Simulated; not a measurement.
## Single-point calculation, with input and output: C$_{2}$H$_{7}$NSn

- system: C$_{2}$H$_{7}$NSn, SMILES C=[N][SnH2][CH3]
- method: RHF-MP2, frozen core/def2-QZVPP

The geometry comes from this level: PBE0-D4/def2-TZVP.

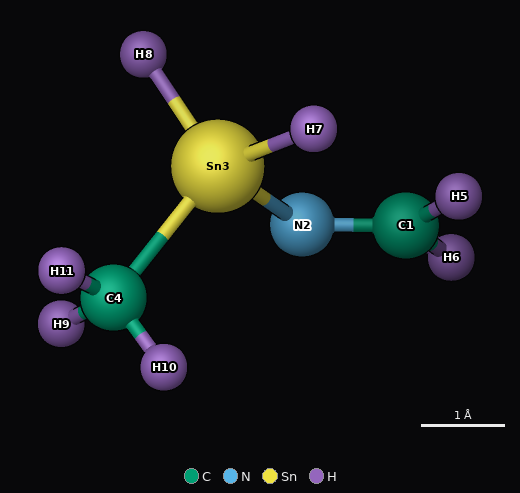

**Figure 1.** The structure (ball-and-stick view, seen at a tilt; atoms are numbered from 1 in the order of the input). Sticks mark near contacts. Bond lengths as drawn: C–H 1.09 to 1.10 Å, C–N 1.26 Å, C–Sn 2.13 Å, H–Sn 1.71 to 1.72 Å and N–Sn 2.06 Å.

**Input file**
```yaml
crystal:
  periodic: [false, false, false]
  atoms:
    - {symbol: C, position_ang: [0.064538, 2.206741, 0.871482]}
    - {symbol: N, position_ang: [-0.608474, 1.146434, 0.812918]}
    - {symbol: Sn, position_ang: [0.350351, -0.644007, 0.472846]}
    - {symbol: C, position_ang: [-0.520954, -1.464572, -1.290740]}
    - {symbol: H, position_ang: [1.161322, 2.280403, 0.766265]}
    - {symbol: H, position_ang: [-0.444292, 3.166636, 1.041352]}
    - {symbol: H, position_ang: [2.028864, -0.312946, 0.291854]}
    - {symbol: H, position_ang: [0.061637, -1.623962, 1.841884]}
    - {symbol: H, position_ang: [-1.599346, -1.544481, -1.154316]}
    - {symbol: H, position_ang: [-0.316476, -0.812833, -2.139937]}
    - {symbol: H, position_ang: [-0.111769, -2.454511, -1.493008]}
basis:
  gaussian: {orbitals: "def2-QZVPP.json"}
correlation: {method: mp2}
```

Hardware: 4 threads of Arm Neoverse V2, 23 GiB of memory available, shared host.

Command:
```bash
dft run in.yaml --threads 4 --pin off --events-out ev --progress --plain --max-ram 10444MiB
```

**Log**
```
Functional definition: HF
  name "HF"
  cite "Fock, Z. Phys. 61, 126 (1930) doi:10.1007/BF01340294"
  parent pbe
  exchange = exact_x
  correlation = 0
2776 factors; integrals over basis functions are off by at most 9.0e-4 eV
mean field evaluation 1: about -9455.1419 eV, gradient 4.2e1 eV
mean field evaluation 2: about -9455.2381 eV, gradient 4.2e1 eV
mean field evaluation 4: about -9459.3969 eV, gradient 5.3e0 eV
mean field evaluation 8: about -9459.4821 eV, gradient 3.4e-1 eV
mean field -9459.48292889 eV, -347.6295857691 hartree, gradient 1.7e-6 eV, S^2 0.000000; 0 other end points of the search recorded, 0 dependent functions left out
7 core orbitals not correlated: weight in the atoms' cores, before any rotation towards them, 1.000 or more for the frozen orbitals, at most 0.000 for the correlated occupied ones
reference -9459.48292889 eV, -347.6295857691 hartree; 17, 17 occupied and 439, 439 virtual orbitals, 2776 factors
second order -30.64719992 eV of doubles, -0.00000000 eV of singles
Total energy: -9490.13012882 eV, -348.7558495927 hartree
```

**Summary**

| quantity | value |
| --- | --- |
| outcome | converged |
| total energy | −9490.1301 eV |
| mean-field energy | −9459.4829 eV |
| SCF solution under orbital rotations | stable |
| wall time | 18 s (CPU time 68 s) |
| peak memory | 2.6 GiB |
